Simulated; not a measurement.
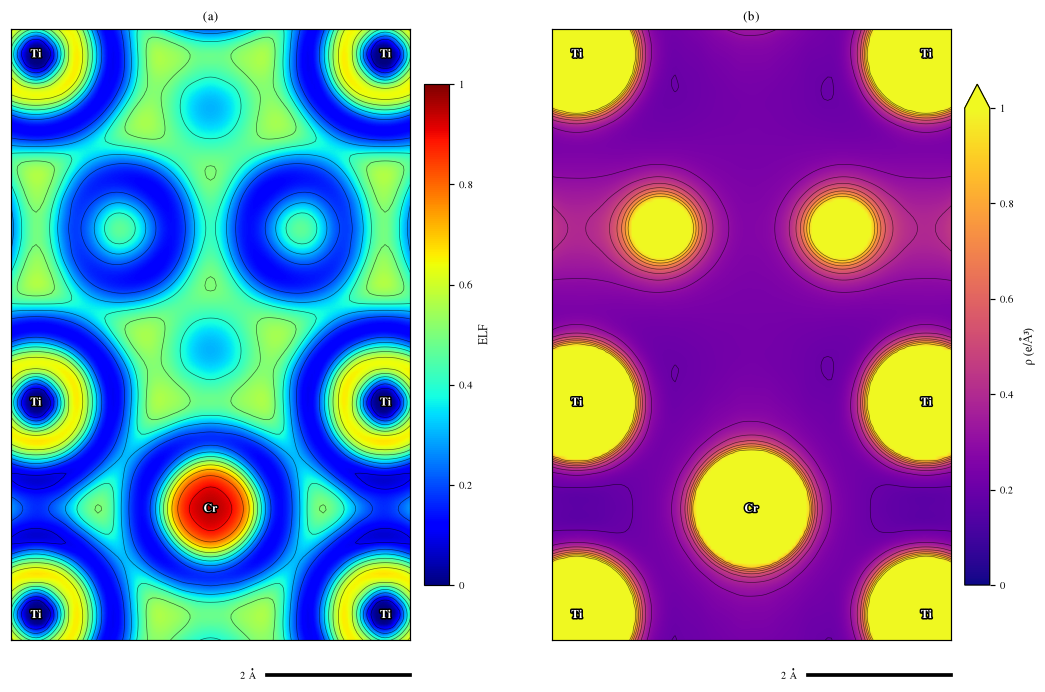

TiCr2. (a) electron localisation function; (b) valence charge density (pseudo) on the (100) plane of the conventional cell.

Space group P6₃/mmc; computed without spin polarisation.

Theory: DFT PBE, scalar-relativistic, plane waves, PAW.

Core electrons are frozen (PAW), and the valence fields are smoothed inside the atomic spheres.

Describe what can be read from this map.

Answer.
- The section cuts through Ti and Cr sites.
- Atoms just off the plane (Cr, 0.7 Å away) can leave unmarked features too.
- Ti–Ti (2.97 Å): ρ at the midpoint is about 0.17 e/Å³; the ELF is about 0.15 at the midpoint: no shared electron pair shows on this line.
- Ti–Cr (2.86 Å): the density is about 0.23 e/Å³ at the midpoint; the ELF is about 0.30 at the midpoint.
- Between the atoms the lowest density in this plane is 0.17 e/Å³.
- The features right at Ti and Cr lie inside the PAW spheres, where the map follows smoothed inner orbitals and isn't to be read closely.

Does the calculation make it a metal, or give it a gap?

Answer. It is gapless in this calculation (a metal or semimetal).

The PBE cell relaxation behind this (12 atoms in its input) took 7.7 min (wall time) on 2 threads of Arm Neoverse N1, with a peak memory of 1.2 GiB. Launch command: `dft run input.yaml --threads 2 --pin off --max-ram 4096MiB --backend cpu --events-out ev --progress --plain --runs-dir out`. The host was shared with other jobs. The program was a development build.
